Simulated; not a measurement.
# SiO₂: Seebeck coefficient against doping

SiO₂ in the orthorhombic space group C222₁; a = 4.988 Å, b = 8.839 Å and c = 8.319 Å. The bands were computed in the unnamed code with PBEsol on 8 × 6 × 8 k-points. The curves assume rigid bands and one relaxation time τ for all carriers.

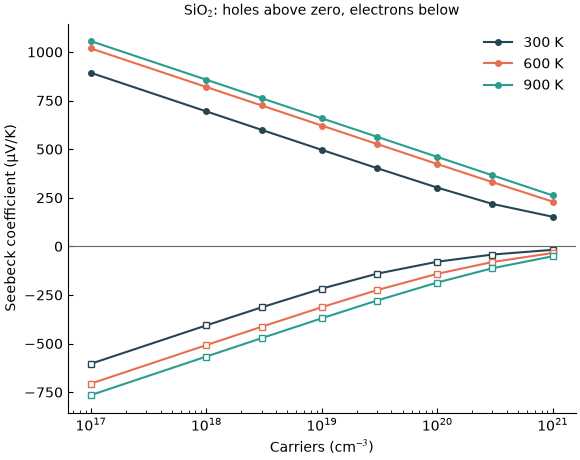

With 10²⁰ carriers per cm³ at 300 K, holes give 302 µV/K and electrons −79 µV/K. The density-of-states masses at 300 K, all valleys counted, are 5.3 m_e for holes and 0.50 m_e for electrons; the heavier side has the larger |S|. From 10²⁰ to 10²¹ cm⁻³ |S| of electrons falls by only 61 µV/K; at the heavier doping the Fermi level lies 0.60 eV inside the band. At every doping shown |S| is larger at 900 K than at 300 K. A crystal with so wide a gap can hardly be doped like this; the curves show what its bands alone would give. SiO₂ normally takes another structure (P3₁21).

Wall times in the study that this comes from, which may hold more runs than are used here (unnamed code, PBEsol, SiO2, 12 atoms, cutoff 600 eV), all on 4 threads of Arm Neoverse V1, shared host:

| run | k-mesh | dense mesh | runs | wall time |
| --- | --- | --- | --- | --- |
| SCF | 4×2×4 | – | 1 | 6.9 s |
| cell relaxation | 4×4×4 | – | 1 | 3.4 min |
| cell relaxation | 6×4×6 | – | 2 | 50 s to 3.2 min each |
| SCF, dense-mesh levels and bands, from a saved state | 6×4×6 | 8×6×8 | 1 | 1.8 min |
| SCF and states at listed k-points, from a saved state | 6×4×6 | – | 1 | 1.7 min |

Each time is that of one step. Some steps read the files of earlier runs, which need not all be listed here.
